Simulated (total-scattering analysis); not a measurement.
# Co₈Ni₅₁Cr₄₁: how large must the simulated box be?

The plot shows four simulated samples of Co₈Ni₅₁Cr₄₁ at 2030 K that differ in the number of atoms. The method: classical molecular dynamics, 2NN MEAM potential (Wang, Kwon, Kim and Lee, npj Comput. Mater. 9, 60 (2023)). Each curve is an average over some 8 ps.

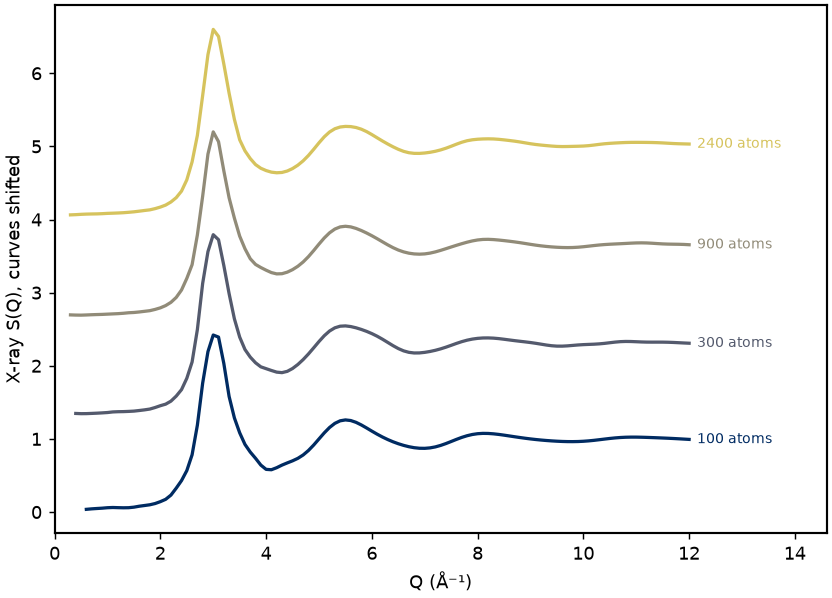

| number of atoms | density (g/cm³) | highest peak of S(Q) (Å⁻¹) | S there |
| --- | --- | --- | --- |
| 100 | 7.09 | 3.04 | 2.45 |
| 300 | 7.10 | 3.03 | 2.50 |
| 900 | 7.07 | 3.02 | 2.55 |
| 2400 | 7.10 | 3.02 | 2.58 |

A box of edge L only holds waves with Q of 2π/L and up: 0.57 Å⁻¹ for 101 atoms, 0.20 Å⁻¹ for 2400. So a larger box shows more of S(Q) at small Q.

Wall times in the study that this comes from, which may hold more runs than are used here (LAMMPS), all on 1 thread of Arm Neoverse V2, shared host:

| run | formula | atoms | wall time |
| --- | --- | --- | --- |
| dynamics of 13835 steps in all | Cr41Co8Ni52 | 101 | 15 s |
| dynamics of 13862 steps in all | Cr122Co23Ni155 | 300 | 45 s |
| dynamics of 13869 steps in all | Cr73Co14Ni93 | 900 | 2.3 min |
| dynamics of 13878 steps in all | Cr487Co93Ni620 | 2400 | 6.1 min |
